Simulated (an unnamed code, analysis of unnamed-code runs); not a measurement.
## MgO (Fm-3m): the host for defect calculations

Before any defect goes in: MgO (Fm-3m) at rest, and how it screens a charge.

Calculated with the unnamed code; plane-wave PAW DFT, PBEsol; relaxation of the host's cell and atoms, in the first sound run; inputs show where later runs differ.

Experimental background.

“Band gap bowing in NixMg1−xO” (2016, pmc:4977526) quotes from earlier work for MgO, rock-salt (unstrained reference value): lattice constant a (cubic lattice constant, quoted from earlier experiment) 4.212 Å [literature experimental value used as input for Vegard's law in the calculations; sample …].

“Infrared Optical Properties of Ferropericlase (Mg1-xFexO): Experiment and Theory” (2007, arxiv:0704.2267) reports for MgO, rocksalt, by infrared reflectance, oscillator fit (wedged single crystal slab, 295 K): ε∞ (high-frequency dielectric constant) 2.95 ± 0.1.

Report form: the programs' logs are mostly left out.

**1. Set-up**

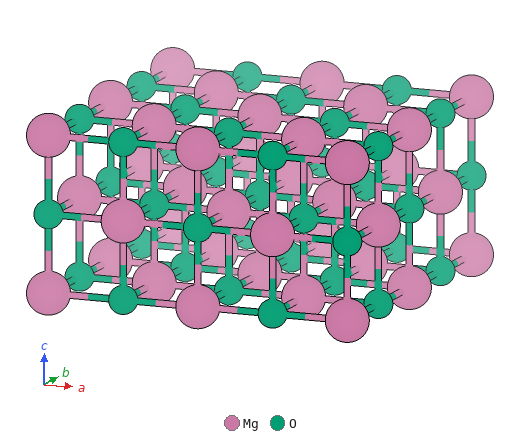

Start, viewed slightly off an axis; magnesium pink, oxygen teal. 2×2×1 cells are drawn. This picture shows the conventional cell, with its axes. Some periodic images of atoms are drawn too.

**2. Host cell relaxation**

Lattice and positions are set free, within the symmetry that the program keeps.

cell/input.yaml reads:

```yaml
crystal:
  lattice:
    - [0.0, 2.1072019, 2.1072019]
    - [2.1072019, 0.0, 2.1072019]
    - [2.1072019, 2.1072019, 0.0]
  atoms:
    - { symbol: Mg, position: [0.0, 0.0, 0.0] }
    - { symbol: O, position: [0.5, 0.5, 0.5] }
basis:
  ecutwfc: 420
  xc_grid: 2
hamiltonian:
  xc: pbesol
kpoints:
  mp_grid: { grid: [11, 11, 11] }
scf:
  occupations: { method: fixed }
  max_iter: 100
relax:
  f_tol: 0.005
  max_steps: 60
  cell: {}
output:
  forces: true
  stress: true
checkpoint:
  write: "../cell.run"
  compress: false
  write_wavefunctions: false
  write_every: 100000
```

Launch:

```bash
> dft run input.yaml --threads 12 --pin off --max-ram 56524MiB --backend cuda --events-out ev --progress --plain --runs-dir out
```

Wall time 1.5 s (1 × NVIDIA GB200 with 12 threads of Arm Neoverse V2, shared host); peak memory 1.1 GiB; 2.3 s of CPU time.

Little changed from the start: no atom moved by 0.005 Å and no cell edge by 0.1 %.

Numbers from this step:

- pressure: -0.03153 GPa

**3. Dielectric tensors of the host**

The response to a uniform electric field gives the electronic dielectric tensor.

This step: plane-wave PAW DFPT, PBEsol; dielectric tensors, Born charges and zone-centre modes of the host (unnamed code).

eps/input.yaml reads:

```yaml
crystal:
  lattice:
    - [0.0, 2.1072019, 2.1072019]
    - [2.1072019, 0.0, 2.1072019]
    - [2.1072019, 2.1072019, 0.0]
  atoms:
    - { symbol: Mg, position: [0.0, 0.0, 0.0] }
    - { symbol: O, position: [0.5, 0.5, 0.5] }
basis:
  ecutwfc: 420
hamiltonian:
  xc: pbesol
kpoints:
  mp_grid: { grid: [10, 10, 10] }
scf:
  occupations: { method: fixed }
  max_iter: 100
phonons:
  method: dfpt
  dielectric: true
  rigid_motions: translations
```

Run time: 3.6 s. Hardware: 1 × NVIDIA GB200 with 12 threads; peak memory 1.3 GiB; 10 s of CPU time.

Electronic dielectric tensor:

```
3.25 0.00 0.00
0.00 3.25 0.00
0.00 0.00 3.25
```

Static dielectric tensor:

```
10.37  0.00  0.00
 0.00 10.37  0.00
 0.00  0.00 10.37
```

The electronic dielectric tensor is isotropic, 3.25. The static dielectric tensor is isotropic, 10.37.

**4. Primitive cell on a dense mesh**

A dense mesh gives the host's converged energy, against which the supercell's sampling is tested.

This step: plane-wave PAW DFT, PBEsol; single point of the host's primitive cell on a dense mesh (unnamed code).

dense/input.yaml reads:

```yaml
crystal:
  lattice:
    - [0.0, 2.1072019, 2.1072019]
    - [2.1072019, 0.0, 2.1072019]
    - [2.1072019, 2.1072019, 0.0]
  atoms:
    - { symbol: Mg, position: [0.0, 0.0, 0.0] }
    - { symbol: O, position: [0.5, 0.5, 0.5] }
basis:
  ecutwfc: 420
  xc_grid: 2
hamiltonian:
  xc: pbesol
kpoints:
  mp_grid: { grid: [11, 11, 11] }
scf:
  occupations: { method: fermi_dirac, width: 0.01 }
  max_iter: 80
```

It took 2.4 s on 1 × NVIDIA GB200 with 12 threads; peak memory 1 GiB; 1.8 s of CPU time.

**5. Self-consistent run**

This step: plane-wave PAW DFT, PBEsol; single point of the defect-free supercell, a test of its k-points (unnamed code).

System of this step: MgO (Fm-3m). The cell holds 216 atoms: 108 Mg and 108 O. Cell: a = 12.643 Å, b = 12.643 Å, c = 12.643 Å, α = 90.0°, β = 90.0°, γ = 90.0°.

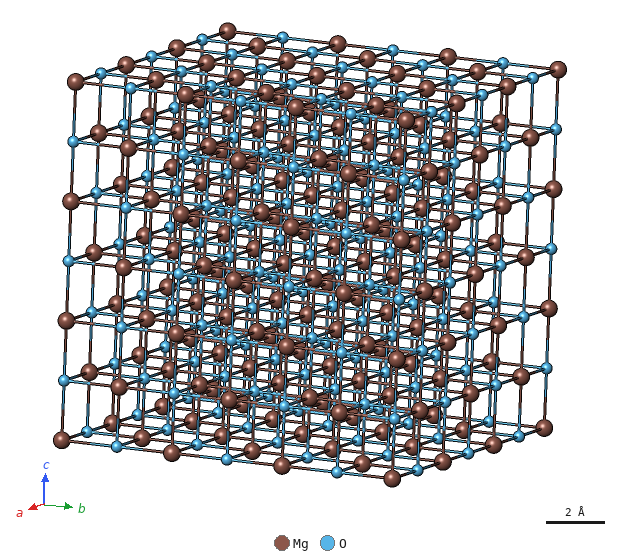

The cell of this step (magnesium brown, oxygen blue). Some periodic images of atoms are drawn too.

pristine.sampling/input.yaml reads:

```yaml
crystal:
  lattice:
    - [12.6432114, 0.0, 0.0]
    - [0.0, 12.6432114, 0.0]
    - [0.0, 0.0, 12.6432114]
  atoms:
    - { symbol: Mg, position: [0.0, 0.0, 0.0] }
    - { symbol: Mg, position: [0.0, 0.1666666667, 0.1666666667] }
    - { symbol: Mg, position: [0.1666666667, 0.0, 0.1666666667] }
    - { symbol: Mg, position: [0.1666666667, 0.1666666667, 0.0] }
    - { symbol: O, position: [0.0, 0.0, 0.1666666667] }
    - { symbol: O, position: [0.0, 0.1666666667, 0.0] }
    - { symbol: O, position: [0.1666666667, 0.0, 0.0] }
    - { symbol: O, position: [0.1666666667, 0.1666666667, 0.1666666667] }
    - { symbol: Mg, position: [0.0, 0.0, 0.3333333333] }
    - { symbol: Mg, position: [0.0, 0.1666666667, 0.5] }
    - { symbol: Mg, position: [0.1666666667, 0.0, 0.5] }
    - { symbol: Mg, position: [0.1666666667, 0.1666666667, 0.3333333333] }
    - { symbol: O, position: [0.0, 0.0, 0.5] }
    - { symbol: O, position: [0.0, 0.1666666667, 0.3333333333] }
    - { symbol: O, position: [0.1666666667, 0.0, 0.3333333333] }
    - { symbol: O, position: [0.1666666667, 0.1666666667, 0.5] }
    - { symbol: Mg, position: [0.0, 0.0, 0.6666666667] }
    - { symbol: Mg, position: [0.0, 0.1666666667, 0.8333333333] }
    - { symbol: Mg, position: [0.1666666667, 0.0, 0.8333333333] }
    - { symbol: Mg, position: [0.1666666667, 0.1666666667, 0.6666666667] }
    - { symbol: O, position: [0.0, 0.0, 0.8333333333] }
    - { symbol: O, position: [0.0, 0.1666666667, 0.6666666667] }
    - { symbol: O, position: [0.1666666667, 0.0, 0.6666666667] }
    - { symbol: O, position: [0.1666666667, 0.1666666667, 0.8333333333] }
    - { symbol: Mg, position: [0.0, 0.3333333333, 0.0] }
    - { symbol: Mg, position: [0.0, 0.5, 0.1666666667] }
    - { symbol: Mg, position: [0.1666666667, 0.3333333333, 0.1666666667] }
    - { symbol: Mg, position: [0.1666666667, 0.5, 0.0] }
    - { symbol: O, position: [0.0, 0.3333333333, 0.1666666667] }
    - { symbol: O, position: [0.0, 0.5, 0.0] }
[... 180 atom lines left out ...]
    - { symbol: Mg, position: [0.8333333333, 0.6666666667, 0.8333333333] }
    - { symbol: Mg, position: [0.8333333333, 0.8333333333, 0.6666666667] }
    - { symbol: O, position: [0.6666666667, 0.6666666667, 0.8333333333] }
    - { symbol: O, position: [0.6666666667, 0.8333333333, 0.6666666667] }
    - { symbol: O, position: [0.8333333333, 0.6666666667, 0.6666666667] }
    - { symbol: O, position: [0.8333333333, 0.8333333333, 0.8333333333] }
basis:
  ecutwfc: 420
  xc_grid: 2
hamiltonian:
  xc: pbesol
kpoints:
  mp_grid: { grid: [1, 1, 1] }
scf:
  occupations: { method: fermi_dirac, width: 0.01 }
  max_iter: 80
```

Run time: 2 s. Hardware: 1 × NVIDIA GB200 with 12 threads; peak memory 1.3 GiB; 3.8 s of CPU time.

Numbers from this step:

```yaml
energy_over_dense_mesh: 3.47e-4 eV/atom
```

**6. Summary of results**

| Item | Value |
| --- | --- |
| primitive cell vectors, lengths | 2.980, 2.980, 2.980 Å |
| electronic dielectric constant | 3.25 |
| static dielectric constant | 10.37 |
| gap on the k-mesh of the response run (PBEsol) | 4.62 eV |
| energy an atom at the zone centre alone less that on the dense mesh | 0.000 eV |

**Reading.** The k-mesh can miss the band edges, so this gap is an upper bound at this level. All at zero temperature.

Computed beside measured:

| quantity | measured | PBEsol |
| --- | --- | --- |
| lattice constant a (Å) | 4.212 | 4.214 (+0.1 %) |
| ε∞ (mean of the tensor) | 2.95 | 3.25 (+10.0 %) |

Measured values from pmc:4977526 (2016) and arxiv:0704.2267 (2007).

How well it matches: The lattice constant a is off by +0.1 %: good agreement. The ε∞ is off by +10.0 %: fair agreement. The grades are ours: good and fair within 0.7 and 1.5 % for the lattice constant a and 7 and 18 % for the ε∞. Zero-point motion and thermal expansion are not in the computed lattice constants.

[Logs are printed without paths, hosts, clocks, repeated set-up lines and the standing remarks that a program may print on its own settings, such as how far it seeks lower states.]

[Hosts, paths, dates, database ids (printed as entryN), source tags and the programs' standing remarks are cut or masked in the printed files.]

[Runs of the host that timed out are not shown.]

[For some hosts the program warned that the k-mesh of the response run may be too coarse for force constants and the static dielectric constant; such warnings are not always shown.]
